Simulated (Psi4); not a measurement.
# N2O (nitrous oxide): r2SCAN/cc-pVTZ

What is the energy change on altering one bond length of N2O (nitrous oxide) at r2SCAN/cc-pVTZ? 

The results are computed with Psi4 1.11.

8 further runs of the same task are left out: 6 that didn't finish, 2 set aside as unsound or not needed.

**Measured values to compare with.**

From NIST CCCBDB, for the gas: dipole moment 0.17 D.

How close the calculation comes is told below.

## Step 1: The molecule

N2O: 3 atoms, total charge 0, spin state singlet. SMILES: `N#[N+][O-]`. Geometry: relaxed at PBE0-D4/def2-TZVP.

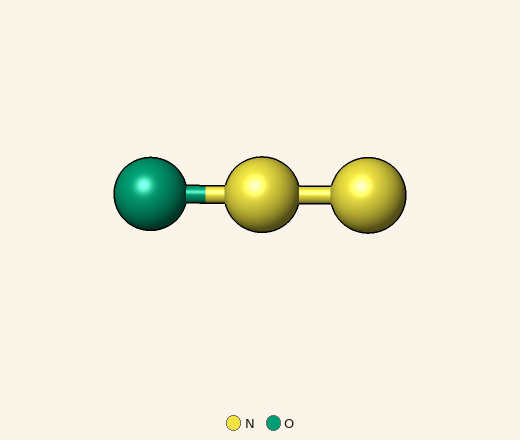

Viewed from a chosen angle; nitrogen yellow, oxygen teal.

## Step 2: Energy and gradient at r2SCAN/cc-pVTZ

Input file calc.dat:

```
memory 1600 MB

molecule system {
  N     -0.511700     1.001300    -0.167900
  N     -0.008400     0.016500    -0.002800
  O      0.520100    -1.017800     0.170700
  units angstrom
  symmetry c1
}

set puream true
set e_convergence 1e-09
set d_convergence 1e-08
set scf_type pk
set dft_radial_points 99
set dft_spherical_points 590

e_tot, wfn = gradient("r2scan/cc-pVTZ", return_wfn=True)
```

On the command line:

```
$ psi4 -i calc.dat -o calc.out -n 1
```

calc.out:

```text
[...]
  Running in c1 symmetry.
[...]
  Nuclear repulsion =   61.347861729966489
[...]
  Multiplicity = 1
[...]
  Nalpha       = 11
  Nbeta        = 11
[...]
    Number of basis functions: 90
[...]
   @RKS iter   1:  -184.55834581500019   -1.02820e-01   5.77367e-03 DIIS/ADIIS
[...]
   @RKS iter  11:  -184.65164169956583   -9.37916e-13   2.03969e-10 DIIS
[...]
    Orbital Energies [Eh]
    ---------------------
    Doubly Occupied:
       1A    -19.057046     2A    -14.384358     3A    -14.249719
       4A     -1.217164     5A     -1.053908     6A     -0.573144
       7A     -0.533932     8A     -0.533932     9A     -0.439597
      10A     -0.316342    11A     -0.316342
[...]
  @RKS Final Energy:  -184.65164169956583
   => Energetics <=
    Nuclear Repulsion Energy =             61.3478617299664890
    One-Electron Energy =                -372.2216011548780443
    Two-Electron Energy =                 148.4528117014500026
    DFT Exchange-Correlation Energy =     -22.2307139761042798
    Empirical Dispersion Energy =           0.0000000000000000
    VV10 Nonlocal Energy =                  0.0000000000000000
    Total Energy =                       -184.6516416995658290
[...]
 Multipole Moments:
 ------------------------------------------------------------------------------------
     Multipole            Electronic (a.u.)      Nuclear  (a.u.)        Total (a.u.)
 ------------------------------------------------------------------------------------
 L = 1.  Multiply by 2.5417464519 to convert [e a0] to [Debye]
 Dipole X            :          0.0000185           -0.0000005            0.0000180
 Dipole Y            :          0.0000227           -0.0000006            0.0000221
 Dipole Z            :         -0.0463547           -0.0089621           -0.0553168
 Magnitude           :                                                    0.0553168
[...]
  -Total Gradient:
     Atom            X                  Y                   Z
    ------   -----------------  -----------------  -----------------
       1       -0.000005991089    -0.000007346737    -0.022928578221
       2        0.000010867769     0.000013326899     0.012365343795
       3       -0.000004897427    -0.000006005604     0.010920388611
[...]
```

Run time: 23 s. Hardware: 1 thread of AMD EPYC 7R43 (Zen 3), shared host; peak memory 0.83 GiB.

## Step 3: The distorted shape

Input file run.py:

```python
import psi4

psi4.set_memory('1600 MB')
psi4.set_num_threads(1)
psi4.set_output_file('output.dat', False)

mol = psi4.geometry("""
0 1
N     -1.145919     2.242498    -0.376106
N     -0.642619     1.257698    -0.211006
O      0.520100    -1.017800     0.170700
symmetry c1
""")

psi4.set_options({
    'basis': 'cc-pVTZ',
    'reference': 'rks',
    'puream': True,
    'e_convergence': 1e-09,
    'd_convergence': 1e-06,
    'scf_type': 'pk',
    'dft_radial_points': 99,
    'dft_spherical_points': 590,
    'level_shift': 0.3,
    'level_shift_cutoff': 1e-09,
    'maxiter': 150,
})

result, w = psi4.gradient("r2scan", molecule=mol, return_wfn=True)
psi4.oeprop(w, "QUADRUPOLE", "DIPOLE", "MULLIKEN_CHARGES")
print('gradient / Eh bohr^-1')
print(result.np.round(6))
print(f'energy = {w.energy():.10f} Eh')
```

On the command line:

```
$ python run.py
```

output.dat, shortened:

```text
[...]
  Running in c1 symmetry.
[...]
  Nuclear repulsion =   42.663102517428712
[...]
  Multiplicity = 1
[...]
  Nalpha       = 11
  Nbeta        = 11
[...]
    Number of basis functions: 90
[...]
   @RKS iter   1:  -184.40146529406172   -7.30268e-01   4.19096e-03 DIIS/ADIIS/SHIFT
[...]
   @RKS iter  16:  -184.45579826835930   -5.59226e-10   1.71752e-07 DIIS/SHIFT
[...]
  @RKS Final Energy:  -184.45579826835930
   => Energetics <=
    Nuclear Repulsion Energy =             42.6631025174287117
    One-Electron Energy =                -335.6714103245486740
    Two-Electron Energy =                 130.5314735564486739
    DFT Exchange-Correlation Energy =     -21.9789640176879786
    Empirical Dispersion Energy =           0.0000000000000000
    VV10 Nonlocal Energy =                  0.0000000000000000
    Total Energy =                       -184.4557982683593025
[...]
  -Total Gradient:
     Atom            X                  Y                   Z
    ------   -----------------  -----------------  -----------------
       1       -0.000000186897    -0.000000228411     0.066318325805
       2        0.000001342126     0.000001640246    -0.052038867941
       3       -0.000001163460    -0.000001421895    -0.014321573428
[...]
 Multipole Moments:
 ------------------------------------------------------------------------------------
     Multipole            Electronic (a.u.)      Nuclear  (a.u.)        Total (a.u.)
 ------------------------------------------------------------------------------------
 L = 1.  Multiply by 2.5417464519 to convert [e a0] to [Debye]
 Dipole X            :          0.0000261           -0.0000010            0.0000251
 Dipole Y            :          0.0000319           -0.0000012            0.0000307
 Dipole Z            :          0.4302349           -0.0162482            0.4139867
 Magnitude           :                                                    0.4139867
 L = 2.  Multiply by 1.3450342976 to convert [e a0^2] to [Debye ang]
 Quadrupole XX       :        -11.8624657            0.0000007          -11.8624651
 Quadrupole XY       :         -0.0000008            0.0000008            0.0000000
[...]
  Mulliken Charges: (a.u.)
   Center  Symbol    Alpha    Beta     Spin     Total
[...]
```

On the terminal:

```text
gradient / Eh bohr^-1
[[-0.0000e+00 -0.0000e+00  6.6318e-02]
 [ 1.0000e-06  2.0000e-06 -5.2039e-02]
 [-1.0000e-06 -1.0000e-06 -1.4322e-02]]
energy = -184.4557982684 Eh
```

It took 25 s on 1 thread of AMD EPYC 7R43 (Zen 3), shared host; peak memory 0.77 GiB.

## Step 4: Outcome

At r2SCAN/cc-pVTZ:

| quantity | value |
| --- | --- |
| first shape: total energy | -184.65164 Eh |
| first shape: dipole moment | 0.14 D |
| first shape: HOMO energy | -8.61 eV |
| first shape: LUMO energy | -1.01 eV |
| first shape: HOMO–LUMO gap | 7.60 eV |
| first shape: largest force on an atom | 1.179 eV/Å |
| distorted shape: total energy | -184.45580 Eh |
| distorted shape: dipole moment | 1.05 D |
| distorted shape: HOMO energy | -8.09 eV |
| distorted shape: largest force on an atom | 3.410 eV/Å |
| energy change with the N2–O3 bond stretched from 1.174 to 2.584 Å | 5.329 eV |

What this shows: One bond (distorted shape) is far stretched, which a spin-restricted single reference describes badly; a broken-symmetry solution may lie lower. With the N2–O3 bond stretched from 1.174 to 2.584 Å the energy rises by 5.33 eV (123 kcal/mol). The first shape isn't relaxed at this level, so the change isn't measured from a minimum. A restricted reference can't describe the breaking bond well at this length. The largest force (first shape) is 1.18 eV/Å: the shape isn't a stationary point for this species at this level. The measured dipole moment is 0.17 D (NIST CCCBDB); the computed value is 0.03 D (17 %) too low.
